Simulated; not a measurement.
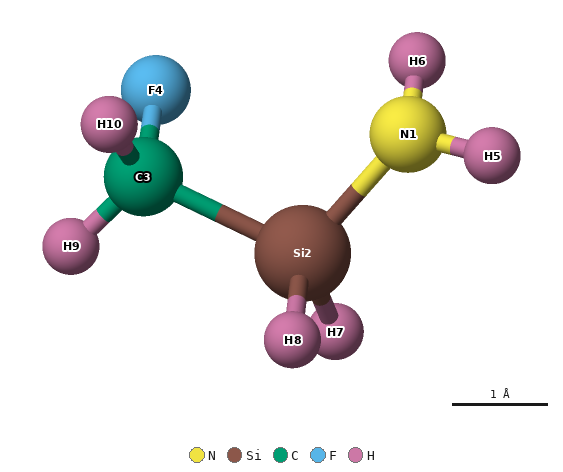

*The starting structure (ball-and-stick view, seen at a tilt; atoms are numbered from 1 in the order of the input).*

Bond lengths as drawn: C–F 1.40 Å, C–H 1.09 to 1.10 Å, C–Si 1.89 Å, H–N 1.01 Å, H–Si 1.49 Å and N–Si 1.72 Å.

# Molecular dynamics, with input and output: CH6FNSi (part 1 of 2)

- system: CH6FNSi, SMILES N[SiH2]CF
- method: UKS BLYP-d4/6-31G*

The geometry comes from this level: PBE0-D4/def2-TZVP. Figures and captions count atoms from 1; the log counts them from 0 in places.

### The input
```yaml
crystal:
  periodic: [false, false, false]
  atoms:
    - {symbol: N, position_ang: [-1.097799, 1.172968, 0.031154]}
    - {symbol: Si, position_ang: [0.084028, 0.168477, -0.704877]}
    - {symbol: C, position_ang: [0.861241, -0.887354, 0.656328]}
    - {symbol: F, position_ang: [-0.139250, -1.643728, 1.274894]}
    - {symbol: H, position_ang: [-1.469831, 1.963522, -0.469698]}
    - {symbol: H, position_ang: [-1.810517, 0.743138, 0.600447]}
    - {symbol: H, position_ang: [-0.417935, -0.762042, -1.758865]}
    - {symbol: H, position_ang: [1.125022, 1.039381, -1.314420]}
    - {symbol: H, position_ang: [1.614360, -1.578719, 0.263671]}
    - {symbol: H, position_ang: [1.333882, -0.266742, 1.424366]}
basis:
  gaussian: {orbitals: "6-31G*"}
magnetization: {spin_polarized: true, initial_magnetization: 0}
hamiltonian: {xc: {name: BLYP}, dispersion: d4}
md: {timestep: 1 fs, n_steps: 20, ensemble: nve, temperature: 500, initial_velocities: maxwell_boltzmann, seed: 130}
```

Machine: 2 threads of Arm Neoverse V2, 23 GiB of memory available, shared host.

Launch command:
```bash
dft run in.yaml --threads 2 --pin off --events-out ev --progress --plain --max-ram 4352MiB
```

### What the program printed
```
Functional definition: BLYP
  name "BLYP"
  cite "Becke, Phys. Rev. A 38, 3098 (1988) doi:10.1103/PhysRevA.38.3098"
  cite "Lee, Yang & Parr, Phys. Rev. B 37, 785 (1988) doi:10.1103/PhysRevB.37.785"
  parameter beta = 0.0042
  parameter a = 0.04918
  parameter b = 0.132
  parameter c = 0.2533
  parameter d = 0.349
  exchange = b88_x(beta = beta)
  correlation = lyp_c(a = a, b = b, c = c, d = d)
949 factors; their error is unknown
mean field evaluation 1: about -13206.7027 eV, gradient 5.0e1 eV
mean field evaluation 2: about -13179.2301 eV, gradient 8.5e1 eV
mean field evaluation 4: about -13216.8050 eV, gradient 6.2e0 eV
mean field evaluation 8: about -13216.9786 eV, gradient 1.4e-1 eV
mean field evaluation 16: about -13216.9095 eV, gradient 7.5e-5 eV
mean field -13216.90947613 eV, -485.7124645048 hartree, gradient 2.0e-5 eV, S^2 0.000000; 0 other end points of the search recorded, 0 dependent functions left out
the calculation of the forces begins
reference -13216.90975858 eV, -485.7124748846 hartree; 21, 21 occupied and 55, 55 virtual orbitals, 949 factors
md step     0: t =     0.00 fs  T =   500.0 K  F+E_penalty+E_count = -13217.27916481 eV  E_kin = 0.517040 eV  conserved = -13216.76212482 eV  (29 SCF iters)
these checks for a lower state are left out or cut short: starts, cluster_reference, orbital_swaps, neighbouring_geometries, increment
949 factors; their error is unknown
mean field -13216.88855546 eV, -485.7116956844 hartree, gradient 6.8e-6 eV, S^2 0.000000; 0 other end points of the search recorded, 0 dependent functions left out
[... from here on the field's lines of each further geometry are left out, up to the last ...]
md step     1: t =     1.00 fs  T =   482.0 K  F+E_penalty+E_count = -13217.25846092 eV  E_kin = 0.498451 eV  conserved = -13216.76000957 eV  (30 SCF iters, 3 dispersion substeps)
md step     2: t =     2.00 fs  T =   389.6 K  F+E_penalty+E_count = -13217.15718772 eV  E_kin = 0.402875 eV  conserved = -13216.75431305 eV  (30 SCF iters, 3 dispersion substeps)
md step     3: t =     3.00 fs  T =   299.0 K  F+E_penalty+E_count = -13217.05935285 eV  E_kin = 0.309229 eV  conserved = -13216.75012336 eV  (33 SCF iters, 3 dispersion substeps)
md step     4: t =     4.00 fs  T =   269.4 K  F+E_penalty+E_count = -13217.02871297 eV  E_kin = 0.278563 eV  conserved = -13216.75015029 eV  (30 SCF iters, 3 dispersion substeps)
md step     5: t =     5.00 fs  T =   300.4 K  F+E_penalty+E_count = -13217.06477245 eV  E_kin = 0.310620 eV  conserved = -13216.75415285 eV  (31 SCF iters, 3 dispersion substeps)
md step     6: t =     6.00 fs  T =   336.4 K  F+E_penalty+E_count = -13217.10686136 eV  E_kin = 0.347863 eV  conserved = -13216.75899864 eV  (31 SCF iters, 3 dispersion substeps)
md step     7: t =     7.00 fs  T =   314.5 K  F+E_penalty+E_count = -13217.08492870 eV  E_kin = 0.325230 eV  conserved = -13216.75969843 eV  (32 SCF iters, 3 dispersion substeps)
md step     8: t =     8.00 fs  T =   234.0 K  F+E_penalty+E_count = -13216.99567560 eV  E_kin = 0.241938 eV  conserved = -13216.75373768 eV  (32 SCF iters, 3 dispersion substeps)
md step     9: t =     9.00 fs  T =   174.7 K  F+E_penalty+E_count = -13216.92935413 eV  E_kin = 0.180622 eV  conserved = -13216.74873200 eV  (32 SCF iters, 3 dispersion substeps)
md step    10: t =    10.00 fs  T =   195.0 K  F+E_penalty+E_count = -13216.95485023 eV  E_kin = 0.201635 eV  conserved = -13216.75321519 eV  (32 SCF iters, 3 dispersion substeps)
md step    11: t =    11.00 fs  T =   244.7 K  F+E_penalty+E_count = -13217.01134988 eV  E_kin = 0.253058 eV  conserved = -13216.75829151 eV  (32 SCF iters, 3 dispersion substeps)
md step    12: t =    12.00 fs  T =   256.3 K  F+E_penalty+E_count = -13217.02205156 eV  E_kin = 0.265043 eV  conserved = -13216.75700871 eV  (32 SCF iters, 3 dispersion substeps)
md step    13: t =    13.00 fs  T =   235.7 K  F+E_penalty+E_count = -13216.99721699 eV  E_kin = 0.243688 eV  conserved = -13216.75352884 eV  (33 SCF iters, 3 dispersion substeps)
md step    14: t =    14.00 fs  T =   225.9 K  F+E_penalty+E_count = -13216.98558352 eV  E_kin = 0.233589 eV  conserved = -13216.75199489 eV  (32 SCF iters, 3 dispersion substeps)
md step    15: t =    15.00 fs  T =   249.8 K  F+E_penalty+E_count = -13217.01120496 eV  E_kin = 0.258331 eV  conserved = -13216.75287388 eV  (32 SCF iters, 3 dispersion substeps)
md step    16: t =    16.00 fs  T =   297.7 K  F+E_penalty+E_count = -13217.06261753 eV  E_kin = 0.307876 eV  conserved = -13216.75474129 eV  (31 SCF iters, 3 dispersion substeps)
md step    17: t =    17.00 fs  T =   343.3 K  F+E_penalty+E_count = -13217.11195158 eV  E_kin = 0.355048 eV  conserved = -13216.75690359 eV  (31 SCF iters, 3 dispersion substeps)
md step    18: t =    18.00 fs  T =   357.0 K  F+E_penalty+E_count = -13217.12759083 eV  E_kin = 0.369174 eV  conserved = -13216.75841678 eV  (30 SCF iters, 3 dispersion substeps)
md step    19: t =    19.00 fs  T =   329.0 K  F+E_penalty+E_count = -13217.09537841 eV  E_kin = 0.340200 eV  conserved = -13216.75517797 eV  (32 SCF iters, 3 dispersion substeps)
the calculation of the forces begins
reference -13216.70398650 eV, -485.7049129000 hartree; 21, 21 occupied and 55, 55 virtual orbitals, 949 factors
949 factors; their error is unknown
mean field evaluation 192: about -13216.7037 eV, gradient 1.4e-2 eV
mean field -13216.70370966 eV, -485.7049027266 hartree, gradient 1.3e-5 eV, S^2 0.000000; 1 other end points of the search recorded, 0 dependent functions left out
the calculation of the forces begins
reference -13216.70398650 eV, -485.7049129000 hartree; 21, 21 occupied and 55, 55 virtual orbitals, 949 factors
md step    20: t =    20.00 fs  T =   308.6 K  F+E_penalty+E_count = -13217.06917053 eV  E_kin = 0.319163 eV  conserved = -13216.75000724 eV  (31 SCF iters, 3 dispersion substeps)
```

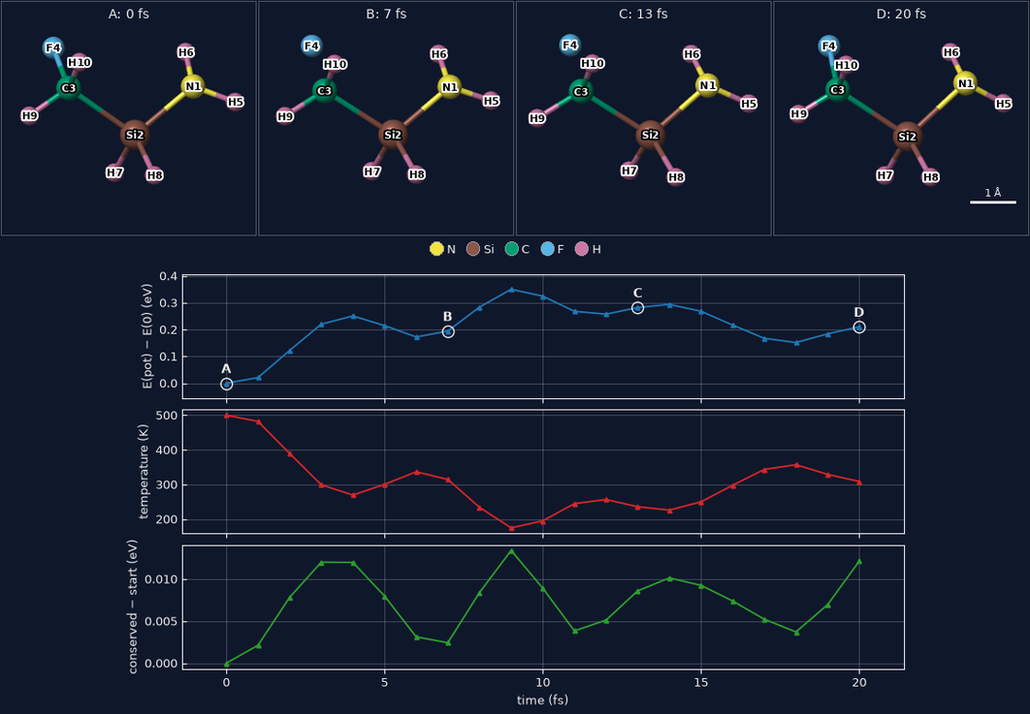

*Frames of the molecular dynamics (ball-and-stick, seen at a tilt) above the curves, on which the letters mark them.*

The trajectory kept here has 21 frames over 20 fs. The temperature starts at 500 K, ranges from 175 to 500 K and averages 277 K over the second half. The potential energy ends 0.210 eV above its first value. The conserved quantity stays within 0.013 eV. After an unweighted best fit of the last frame on the first, the root-mean-square displacement is 0.13 Å.

```
Total energy: -13217.06944736 eV, -485.7183433390 hartree
Atom 0 at    -1.147241     1.154510     0.095752 Å, force     1.041041     0.031983    -1.017904 eV/Å
Atom 1 at     0.119122     0.190088    -0.734812 Å, force    -1.220389    -1.243593     0.850181 eV/Å
Atom 2 at     0.948800    -0.938314     0.641531 Å, force    -3.309455     1.594318     0.330631 eV/Å
Atom 3 at    -0.199350    -1.595910     1.293191 Å, force     0.598856     0.502708    -0.343504 eV/Å
Atom 4 at    -1.692337     1.731693    -0.563612 Å, force     0.062771    -0.098113     0.281078 eV/Å
Atom 5 at    -1.779829     0.563550     0.614044 Å, force    -0.479171    -0.371342     0.409235 eV/Å
Atom 6 at    -0.367680    -0.798530    -1.807401 Å, force     0.109480     0.297406     0.327766 eV/Å
Atom 7 at     1.036479     1.077334    -1.389890 Å, force     0.821928     0.829718    -0.448642 eV/Å
Atom 8 at     1.517747    -1.708606     0.265214 Å, force     1.821328    -1.917121    -1.043501 eV/Å
Atom 9 at     1.459256    -0.366580     1.395012 Å, force     0.553610     0.374037     0.654660 eV/Å
Dipole moment:     0.058347     0.116248    -0.191373 e Å
```

### Trajectory as extended XYZ (Å, eV, eV/Å), 21 frames, from step=0 to step=20
```
10
Properties=species:S:1:pos:R:3:forces:R:3 step=0 time_fs=0.0 energy=-13217.27916 temperature=500.0
N    -1.0978    1.1730    0.0312    0.1489   0.2728   0.3193
Si    0.0840    0.1685   -0.7049    0.2250  -0.2023  -0.3590
C     0.8612   -0.8874    0.6563    0.2972   0.1796  -0.1488
F    -0.1393   -1.6437    1.2749   -0.7508  -0.4725   0.3655
H    -1.4698    1.9635   -0.4697   -0.2329   0.4567  -0.2808
H    -1.8105    0.7431    0.6004   -0.4029  -0.2557   0.3145
H    -0.4179   -0.7620   -1.7589   -0.0265  -0.1753  -0.1695
H     1.1250    1.0394   -1.3144    0.1308   0.1415  -0.1119
H     1.6144   -1.5787    0.2637    0.3586  -0.1888  -0.1502
H     1.3339   -0.2667    1.4244    0.2527   0.2440   0.2207
10
Properties=species:S:1:pos:R:3:forces:R:3 step=1 time_fs=1.0 energy=-13217.25846 temperature=482.0
N    -1.0931    1.1676    0.0296   -0.4431   1.0673   0.1246
Si    0.0841    0.1726   -0.7040   -0.0785  -0.8354  -0.4239
C     0.8686   -0.8870    0.6489    1.0023  -0.4514   0.1373
F    -0.1474   -1.6438    1.2794   -0.2596  -0.1930   0.0597
H    -1.5009    1.9617   -0.4754    0.1679  -0.1495   0.0440
H    -1.8075    0.7314    0.5908   -0.4054  -0.3267   0.3790
H    -0.4311   -0.7687   -1.7594    0.0678  -0.0522  -0.0420
H     1.0953    1.0345   -1.2984    0.5704   0.4712  -0.3795
H     1.6649   -1.5999    0.2560   -0.6055   0.5197   0.2468
H     1.3518   -0.2636    1.4327   -0.0161  -0.0501  -0.1462
10
Properties=species:S:1:pos:R:3:forces:R:3 step=2 time_fs=2.0 energy=-13217.15719 temperature=389.6
N    -1.0887    1.1630    0.0281   -1.1784   1.5854   0.1560
Si    0.0842    0.1765   -0.7033   -0.3245  -1.4117  -0.5025
C     0.8768   -0.8871    0.6416    1.4089  -0.8196   0.4983
F    -0.1556   -1.6441    1.2839    0.1848   0.0546  -0.2155
H    -1.5304    1.9585   -0.4806    0.5246  -0.6189   0.2964
H    -1.8084    0.7166    0.5848   -0.2107  -0.2634   0.2804
H    -0.4437   -0.7759   -1.7602    0.1604   0.0682   0.0773
H     1.0710    1.0341   -1.2860    0.9411   0.7526  -0.6089
H     1.7097   -1.6160    0.2508   -1.2585   0.9425   0.4689
H     1.3695   -0.2609    1.4395   -0.2476  -0.2896  -0.4503
10
Properties=species:S:1:pos:R:3:forces:R:3 step=3 time_fs=3.0 energy=-13217.05935 temperature=299.0
N    -1.0851    1.1595    0.0267   -1.8531   1.7233   0.4076
Si    0.0841    0.1799   -0.7027   -0.3945  -1.8019  -0.6241
C     0.8861   -0.8878    0.6347    1.4997  -0.9842   0.8217
F    -0.1638   -1.6443    1.2883    0.5644   0.2591  -0.4506
H    -1.5549    1.9494   -0.4830    0.7361  -0.8097   0.3902
H    -1.8113    0.6992    0.5814    0.0930  -0.1147   0.0948
H    -0.4547   -0.7824   -1.7604    0.2396   0.1690   0.1690
H     1.0557    1.0410   -1.2795    1.1231   0.8810  -0.7289
H     1.7425   -1.6232    0.2500   -1.6068   1.0972   0.5412
H     1.3848   -0.2610    1.4421   -0.4016  -0.4190  -0.6209
10
Properties=species:S:1:pos:R:3:forces:R:3 step=4 time_fs=4.0 energy=-13217.02871 temperature=269.4
N    -1.0828    1.1572    0.0256   -2.2719   1.5178   0.7828
Si    0.0839    0.1827   -0.7023   -0.2256  -1.9210  -0.8016
C     0.8967   -0.8893    0.6284    1.2976  -0.9969   1.0408
F    -0.1716   -1.6443    1.2925    0.8744   0.4179  -0.6424
H    -1.5723    1.9325   -0.4817    0.7542  -0.6930   0.3049
H    -1.8133    0.6807    0.5790    0.3728   0.0411  -0.0736
H    -0.4635   -0.7874   -1.7589    0.2970   0.2392   0.2220
H     1.0511    1.0563   -1.2799    1.0503   0.7919  -0.6983
H     1.7598   -1.6198    0.2544   -1.6867   1.0221   0.4949
H     1.3963   -0.2651    1.4388   -0.4621  -0.4192  -0.6295
10
Properties=species:S:1:pos:R:3:forces:R:3 step=5 time_fs=5.0 energy=-13217.06477 temperature=300.4
N    -1.0821    1.1559    0.0251   -2.3101   1.0456   1.1950
Si    0.0836    0.1848   -0.7023    0.1428  -1.7784  -1.0053
C     0.9083   -0.8916    0.6230    0.7791  -0.8551   1.1480
F    -0.1791   -1.6442    1.2964    1.1201   0.5347  -0.7934
H    -1.5826    1.9090   -0.4774    0.5642  -0.2943   0.0485
H    -1.8118    0.6626    0.5758    0.5281   0.1431  -0.1524
H    -0.4694   -0.7900   -1.7553    0.3276   0.2724   0.2313
H     1.0566    1.0791   -1.2870    0.7599   0.5097  -0.5359
H     1.7610   -1.6067    0.2635   -1.4859   0.7115   0.3344
H     1.4034   -0.2732    1.4294   -0.4257  -0.2893  -0.4702
```

Cost: the run behind this (10 atoms in its input) took 43 s of wall time on 2 threads of Arm Neoverse V2. The machine was shared with other jobs. The program was a development build.
